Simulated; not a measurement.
# The substitutional impurity Ga_Zn in ZnO (P6_3mc) at charge −1, part 2 of 2

One charge state (−1) of a substitutional impurity in ZnO (P6_3mc), run in a cell of 72 host atoms with 1 Zn taken out and 1 Ga put in.

Plane-wave PAW DFT, r2SCAN; relaxation and single points of a defect supercell at fixed charge in a uniform background.

So far: Set-up; Relaxing the atoms, r2SCAN.

## 2. Relaxing the atoms, r2SCAN (continued)

Level of this step: plane-wave PAW DFT, r2SCAN; relaxation of all atoms of a defect supercell at fixed charge in a uniform background; PAW set soft_1.

The steps of the relaxation:

```tsv
step	energy less that of the first step (eV)	largest force component (eV/Å)
1	0.0000	1.3757
2	-0.7600	1.1120
3	-1.3376	0.4459
4	-1.2911	0.7748
5	-1.3640	0.0464
6	-1.3649	0.0100
```

Relaxation step 4 was tried and not accepted.

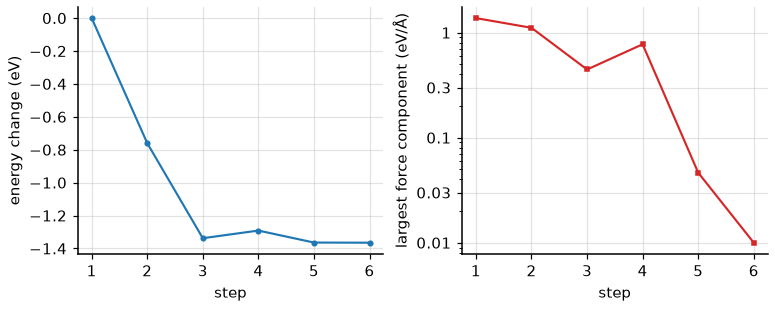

Energy and largest force along the relaxation.

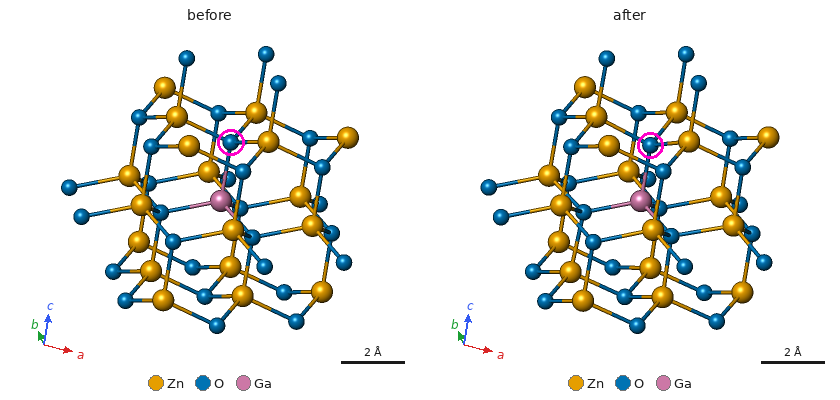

Before and after: the atoms that start within 5 Å of the centre. O40, which moves most, is ringed if it is among them.

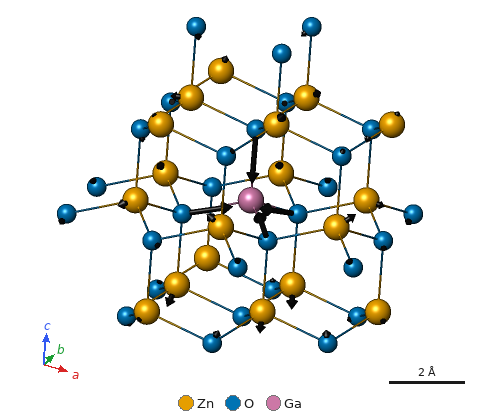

Displacements in the relaxation from the typed sites near the centre, exaggerated, the mean shift taken out; the longest in the cell stands for 0.10 Å.

The atoms that moved most (Å, from the sites as typed, ahead of the random displacement, the mean shift of all atoms taken out):

```tsv
atom	dx	dy	dz	length
O40	0.003	-0.004	-0.097	0.098
O43	-0.004	-0.093	0.021	0.095
O11	0.075	0.046	0.024	0.091
O35	-0.067	0.041	0.030	0.084
Zn41	0.000	0.002	-0.030	0.030
Zn9	-0.006	-0.008	-0.026	0.028
Zn62	0.012	0.017	0.015	0.026
Zn33	-0.001	0.000	-0.024	0.024
```

The largest force component ends at 0.0100 eV/Å, within the tolerance of 0.02 eV/Å. The energy fell by 1.36 eV, counted from the randomly displaced start.

Neighbours of Ga38 at the end:

```tsv
atom	distance (Å)
O11	1.878
O43	1.878
O40	1.883
O35	1.884
Zn13	3.219
Zn33	3.222
Zn45	3.223
Zn37	3.228
Zn9	3.230
O36	3.231
Zn41	3.232
Zn30	3.242
Zn62	3.246
Zn14	3.251
Zn46	3.251
Zn70	3.252
```

## 3. Levels and charges at this geometry

The relaxed structure is kept and the sampling changed to a 2×2×2 shifted mesh. This run also reports how far each state near the gap is spread, and the spin density at the nuclei.

The sampling is now a 2×2×2 shifted mesh.

qm1_M2.point/input.yaml

```yaml
crystal:
  checkpoint: "../qm1_M2.relax.run"
  host: checkpoint
total_charge: -1
basis:
  ecutwfc: 500
  xc_grid: 2
hamiltonian:
  xc: r2scan
  pseudopotentials: { kind: paw, paw: { folder: soft_1 } }
kpoints:
  mp_grid: { grid: [2, 2, 2], shift: [0.5, 0.5, 0.5] }
magnetization:
  spin_polarized: true
  initial_magnetization: 2
  spin_locking: { lock_magnetization: hard }
scf:
  occupations: { method: fermi_dirac, width: 0.01 }
  max_iter: 80
output:
  forces: true
  eigenvalues: true
  charged_corrections:
    epsilon: [5.3, 5.3, 5.34]
    static_epsilon: [10.07, 10.07, 10.93]
    defect_position: [0.444444, 0.555556, 0.500209]
  eigenstates: { localisation: true }
  populations: true
  efg: {}
checkpoint:
  read: "../qm1_M2.relax.run"
  write: "../qm1_M2.point.run"
  compress: false
  write_wavefunctions: false
  write_every: 100000
```

On the command line:

```
dft run input.yaml --threads 4 --pin off --max-ram 15073MiB --backend cpu --events-out ev --progress --plain --runs-dir out
```

Numbers of over 12 decimals in the logs are rounded to 6 here.

What it wrote:

```text
[...]
crystal.checkpoint: the structure is that of <dir>, a `relax` run, at its step 6: its result, under r2scan at a charge of -1 e; 72 atoms read, 0 with a starting moment; crystal.structure_sha256 for this input is
[...]
Crystal: 72 atoms, lattice volume = 850.248 Å³
Basis set: ecut = 500 eV, 21561 PW (Γ), exchange–correlation on 144×144×160 points (8 copies of the dense FFT grid, shifted against one another)
Bands: 398, of which v1, the nominal top of the filled ones, is band 325 counted from 1 (324 counted from 0)
Symmetry: 1 space group operations
[...]
k-points: 4 of 8 (time reversal used)
[...]
Stability of the state it starts from, as read at its close in the collinear treatment: not read, because the mixer in use, unlike msr1, does not test its closes by its own steps (another_mixer); its run was given moments
Starting moments: Σ|m| = 2 μB on 72 of 72 sites; this step starts from the density that it was given
[...]
SCF iter  12: F=-140672.012040 eV  HF=-140672.012040 eV  |F-HF|=4.37e-9  |Δ(HF+E_count)|=   6.32e-9  Δρ=7.00e-7 (↑7.00e-7 ↓6.64e-7)  dr2=1.10e-8  dr2_τ=6.19e-11  dr2_m=1.14e-10  M=2.000 μB ∫|m|=2.070 μB  ethr=4.66e-12  ⟨swp⟩=3.0  Hψ=7777  notcnv=0
SCF 1 converged in 12 iterations: F = -140672.012040 eV  dr2 = 1.10e-8
[...]
this state was not tested for a lower state beside it, because the mixer in use, unlike msr1, does not test its closes by its own steps (another_mixer; see scf.mixing.algorithm and scf.lower_state_search)
SCF converged after 12 iterations
Magnetization: 2.0000 μB (326.0000 up, 324.0000 down)
Absolute magnetization: 2.0879 μB (∫|ρ↑−ρ↓|, with the PAW one-centre terms)
[...]
Per-site moments (μB) at R_I (Å): [(0.00312881, 0.811101), (0.00415543, 0.811636), (0.021620, 0.807156), [... 69 left out ...]
Free energy (F): -140672.012040 eV
[...]
Internal energy: -140672.011999 eV  (E = F + TS)
E sigma→0 (E₀):  -140672.012020 eV
Entropy (-TS):   -0.000041 eV (-0.001 meV/atom)
Fermi energy:    9.585455 (↑ 10.322266, ↓ 7.910623) eV
[...]
--- Forces (eV/Å), atoms counted from 1 ---
  atom   1  Zn     0.04552307    -0.02522767    -0.01590000
  atom   2  Zn     0.03989405    -0.00453759    -0.01835578
  [... 8 atoms left out ...]
  atom  11  O      0.03839804    -0.00106268     0.01817065
  [... 1 atom left out ...]
  atom  13  Zn    -0.04248042     0.00661583     0.03671867
  [... 19 atoms left out ...]
  atom  33  Zn     0.03480800    -0.00800561    -0.02100450
  [... 1 atom left out ...]
  atom  35  O     -0.11443859     0.05137307     0.02761658
  atom  36  O     -0.01642181     0.00371077     0.03265651
  [... 1 atom left out ...]
  atom  38  Ga     0.04054471    -0.00897770    -0.00001467
  [... 1 atom left out ...]
  atom  40  O     -0.01220597     0.01999726    -0.08690717
  atom  41  Zn    -0.02907422     0.00785963    -0.02375053
  [... 1 atom left out ...]
  atom  43  O      0.01485359    -0.03302081     0.03307616
  [... 1 atom left out ...]
  atom  45  Zn    -0.03491806     0.02873373     0.02411239
  [... 27 atoms left out ...]
  max |Σ_I F_I| component: 8.32e-3 eV/Å
--- PAW observables at the nuclei: V_zz in 10²¹ V/m², potentials from the cell's mean, atoms counted from 1 ---
  [... 20 lines on atoms farther from the defect left out ...]
  atom  11  O  V_zz =    +3.438470   η = 0.1787   by run symmetry: allowed
            electrostatic potential = -623.549275 V   contact ρ = 2156.651259 e/Å³   contact ρ_s (e/Å³): all electrons +1.439140, valence +1.412796
  [... 2 lines on atoms farther from the defect left out ...]
  atom  13  Zn V_zz =    +2.323827   η = 0.2677   by run symmetry: allowed
[...]
atom  33  Zn V_zz =    +3.270337   η = 0.0742   by run symmetry: allowed
[...]
atom  35  O  V_zz =    +3.313117   η = 0.1298   by run symmetry: allowed
[...]
atom  36  O  V_zz =    +0.283596   η = 0.5686   by run symmetry: allowed
[...]
atom  38  Ga V_zz =    +0.509853   η = 0.2689   by run symmetry: allowed
[...]
atom  40  O  V_zz =    +3.177460   η = 0.1063   by run symmetry: allowed
[...]
atom  41  Zn V_zz =    +3.182777   η = 0.1411   by run symmetry: allowed
[...]
atom  43  O  V_zz =    +3.423436   η = 0.1702   by run symmetry: allowed
[...]
atom  45  Zn V_zz =    +2.338463   η = 0.2357   by run symmetry: allowed
[...]
F Makov-Payne    = n/a  (the rows are of the electrons' constant alone; dft place-levels tells what screens the charge)
[...]
--- Band table (eV; the first three rows and the last of 8) ---
[...]
[... further k-points left out ...]
--- Löwdin populations: 72 sites ---
  site symbol       q [e]    m [muB]
     0     Zn     10.5461     0.0278
     1     Zn     10.5566     0.0367
  [... 8 atoms left out ...]
    10      O      7.1045     0.0270
  [... 1 atom left out ...]
    12     Zn     10.5541     0.0418
  [... 19 atoms left out ...]
    32     Zn     10.5431     0.0308
  [... 1 atom left out ...]
    34      O      7.1056     0.0251
    35      O      7.3192     0.0241
  [... 1 atom left out ...]
    37     Ga     12.1509     0.0755
  [... 1 atom left out ...]
    39      O      7.1075     0.0264
    40     Zn     10.5530     0.0406
  [... 1 atom left out ...]
    42      O      7.1045     0.0269
  [... 1 atom left out ...]
    44     Zn     10.5556     0.0428
  [... 27 atoms left out ...]
  spilling = 0.009049 (of n_electrons = 650.000000)
```

Wall time 7.9 min (4 threads of Arm Neoverse V2, shared host); peak memory 8.3 GiB; 29 min of CPU time.

Reading the cycles: dr2 is the Hartree energy of the density residual (eV), the measure of convergence; HF is the Harris–Foulkes estimate of the energy, which meets the free energy F at convergence.

Under r2SCAN at a 2×2×2 shifted mesh the largest force component on this structure is 0.11 eV/Å, so it isn't at rest in these settings.

From eigenstates.tsv, first k-point; energies on the run's zero. The participation number counts the atoms that a state is spread over, of 72; bands count from 0.

```tsv
spin	band	energy (eV)	occupation	participation	largest share on	share
down	318	6.485	1.00	50.9	O4	0.04
down	319	6.547	1.00	52.1	O47	0.04
down	320	6.551	1.00	47.6	O63	0.04
down	321	6.564	1.00	50.9	O39	0.05
down	322	6.693	1.00	55.7	O20	0.03
down	323	6.776	1.00	52.1	O71	0.04
down	324	9.520	0.00	70.4	O35	0.02
down	325	10.349	0.00	57.1	Ga38	0.03
down	326	10.464	0.00	59.4	O59	0.02
down	327	10.693	0.00	69.6	O39	0.02
down	328	11.278	0.00	55.9	O55	0.03
up	320	6.514	1.00	47.8	O63	0.04
up	321	6.531	1.00	50.9	O39	0.05
up	322	6.654	1.00	55.8	O20	0.03
up	323	6.740	1.00	51.9	O71	0.04
up	324	9.434	1.00	70.0	Ga38	0.02
up	325	10.245	1.00	56.5	Ga38	0.03
up	326	10.399	0.00	59.6	O59	0.02
up	327	10.609	0.00	69.2	O39	0.02
up	328	11.180	0.00	55.7	O55	0.03
up	329	11.328	0.00	58.0	O23	0.03
up	330	12.098	0.00	61.6	Ga38	0.04
```

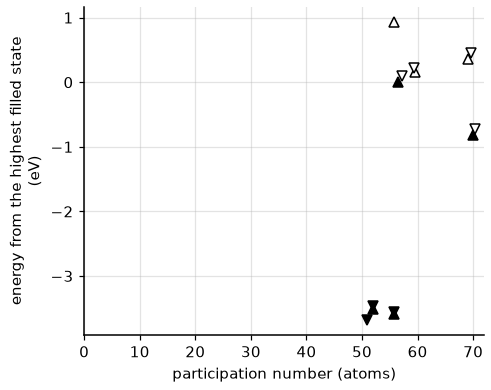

States next to the filling edge at the first k-point: energy against spread. Filled marks are occupied, open marks empty; triangles up and down are the spins.

Under r2SCAN at the first k-point of a 2×2×2 shifted mesh, the highest filled state is spin up, spread over 57 of 72 atoms, and the lowest empty one, 0.73 eV below it, is spin down, spread over 70 of 72 atoms.

Valence electrons by atom (Löwdin), nearest atoms first, with the excess over far atoms of the same element, which can also hold differences between inequivalent host sites (the log counts sites from 0):

```tsv
atom	distance from the centre (Å)	electrons	excess
Ga38	0.01	12.151	-
O43	1.87	7.104	-0.220
O11	1.88	7.105	-0.220
O40	1.88	7.108	-0.217
O35	1.89	7.106	-0.219
Zn45	3.22	10.556	0.008
Zn13	3.22	10.554	0.006
Zn33	3.22	10.543	-0.005
```

The atoms' spheres hold 0.91 of the 2 μB, none over 0.03 μB.

Contact couplings A = (2/3) μ0 ge μB gN μN ρs / (2S h), for each element's most abundant magnetic isotope:

```tsv
atom	isotope	distance from the centre (Å)	contact spin density (e/Å³)	A (MHz)
Ga38	69Ga	0.01	3.98	316.9
O11	17O	1.88	1.44	-64.6
O43	17O	1.87	1.41	-63.5
O40	17O	1.88	1.37	-61.3
O51	17O	4.97	1.14	-51.0
O35	17O	1.89	1.11	-49.8
O72	17O	3.78	1.01	-45.2
O8	17O	3.79	0.992	-44.5
O4	17O	4.58	0.990	-44.4
O68	17O	4.56	0.976	-43.9
```

From the caveats of place-levels on the r2SCAN run of this state at a 2×2×2 shifted mesh, each cut to its opening words:

- charge −1 (2 μB): it parts from the run at its places by a charge that spreads by about 3.6 Å along one vector (1.5 Å or more is wide), by its potential at epsilon [5.3, 5.3, [...]
- charge −1 (2 μB): its alignment with the host at atomic sites is doubtful: the mean over the far sites moves by -0.0792 eV from their farther parts to their nearer, more than [...]
- charge −1 (2 μB): its displacements don't fall off away from the defect: farther atoms stand 0.011 Å off the host's places
- charge −1 (2 μB): its moments are held at its close (magnetization.spin_locking), by a field of 0.661 eV a Bohr magneton, and its energy and levels are of the state that this [...]
- charge −1 (2 μB): flagged: stability check not made

## 4. Results

```json
{
 "charge": "−1",
 "total moment": "2.00 μB, locked in the input",
 "energy over the lowest state of this charge, uncorrected": "1.06 eV",
 "energy gained in the first finished relaxation of this state as set up": "1.36 eV, from the randomly displaced start",
 "largest displacement from the ideal sites": "0.10 Å",
 "neighbours of Ga38": "O 1.88, O 1.88, O 1.88, O 1.88, Zn 3.22, Zn 3.22, Zn 3.22, Zn 3.23, Zn 3.23, O 3.23, Zn 3.23, Zn 3.24, Zn 3.25, Zn 3.25 Å",
 "move of Ga38 off its site": "0.00 Å",
 "highest filled state at the first k-point": "spin up, spread over 57 of 72 atoms",
 "lowest empty state at the first k-point": "0.73 eV below it, spin down, spread over 70 of 72 atoms"
}
```

**Reading.** At charge −1 the cell relaxes by 1.36 eV from its start (a figure that depends in part on that start) in its first finished relaxation; after the last one (r2SCAN) atoms stand up to 0.10 Å from the ideal sites; at the first k-point the highest filled state is spread over 57 of 72 atoms and the lowest empty one lies 0.73 eV below it. place-levels (r2SCAN) holds charge −1 at 0 μB (lowest) and 2 μB (1.06 eV over the lowest), and puts (0/−1) at 1.26 eV (with band filling) above the valence top, with a gap of 1.23 eV. Another run of this charge, with another spin or start, lies 1.06 eV lower under r2SCAN at a 2×2×2 shifted mesh, so this is not the ground state. The energy fell by 1.365 eV from the randomly displaced start; against the sites as typed, O40 ends farthest off, by 0.10 Å, once the mean shift is taken out. Under r2SCAN the spin or a carrier reads as spread out; as far as it is, those hyperfine couplings shrink as the cell grows and aren't those of a centre alone. What this leaves open: r2SCAN makes the gap too small and tends to spread out bound carriers; force components of up to 0.11 eV/Å remain in a run at the final settings.

[Logs are printed without paths, hosts, clocks, repeated set-up lines and the standing remarks that a program may print on its own settings, such as how far it seeks lower states.]

[Hosts, paths, dates, database ids (printed as entryN), source tags and the programs' standing remarks are cut or masked in the printed files.]

[A defect's name tells the site on which it was built; relaxed atoms can leave that site.]

[For some hosts the program warned that the k-mesh of the response run may be too coarse for force constants and the static dielectric constant; such warnings are not shown here.]
